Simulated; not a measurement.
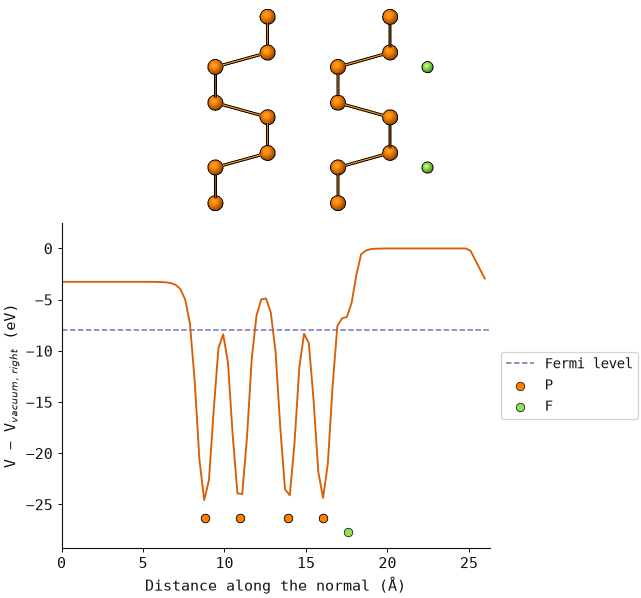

Plane-averaged electrostatic potential energy of an electron across the slab; circles at the bottom mark the heights of the atoms (positions after relaxation). The structure is drawn too.

The input:

```
crystal:
  lattice:
    - [3.3225242949, 0.0, 0.0]
    - [0.0, 4.1668621241, 0.0]
    - [0.0, 0.0, 26.2641153213]
  atoms:
    - { symbol: P, position: [0.5, 0.9280971978, 0.3236354964] }
    - { symbol: P, position: [0.0, 0.5719028022, 0.3236354964] }
    - { symbol: P, position: [0.5, 0.0719028022, 0.4061950995] }
    - { symbol: P, position: [0.0, 0.4280971978, 0.4061950995] }
    - { symbol: P, position: [0.0, 0.9278178114, 0.5173263512] }
    - { symbol: P, position: [0.5, 0.5721821886, 0.5173263512] }
    - { symbol: P, position: [0.0, 0.073235927, 0.5997013589] }
    - { symbol: P, position: [0.5, 0.426764073, 0.5997013589] }
    - { symbol: F, position: [0.0, 0.573235927, 0.5631495852] }
basis:
  ecutwfc: 420
kpoints:
  mp_grid: { grid: [9, 7, 1] }
hamiltonian:
  xc: pbe
  dispersion: d3bj
scf:
  occupations: { method: gaussian, width: 0.1 }
output:
  forces: true
  eigenvalues: true
  write_density: true
  write_potential: true
  elf: true
  volumetric_format: npy
relax:
  adjacent_minimum: "off"
  f_tol: 0.02
  max_steps: 25
  constraints: [{ sites: [0, 1, 2, 3, 4, 5, 6, 7] }, { site: 8, fix: xy }]
efield:
  axis: 3
  dipole_correction: true
  ramp_width: 0.04
```

Command:
```bash
dft run input.yaml --threads 1 --pin off --max-ram 3072MiB --backend cpu --events-out ev --progress --plain --runs-dir out
```

**Read off the work function of each face.**

The work function is 7.94 eV at the right face and 4.69 eV at the left.

**How thick are slab and vacuum?**

The outermost atoms are 8.8 Å apart, which leaves 17.5 Å of vacuum in a cell 26.3 Å high.

The electron count is odd and the run has no spin polarisation, so a magnetic state may lie lower.

The PBE+D3(BJ) relaxation behind this (9 atoms in its input) needed 17 min of wall time on one thread (processor not recorded). The program was a development build.
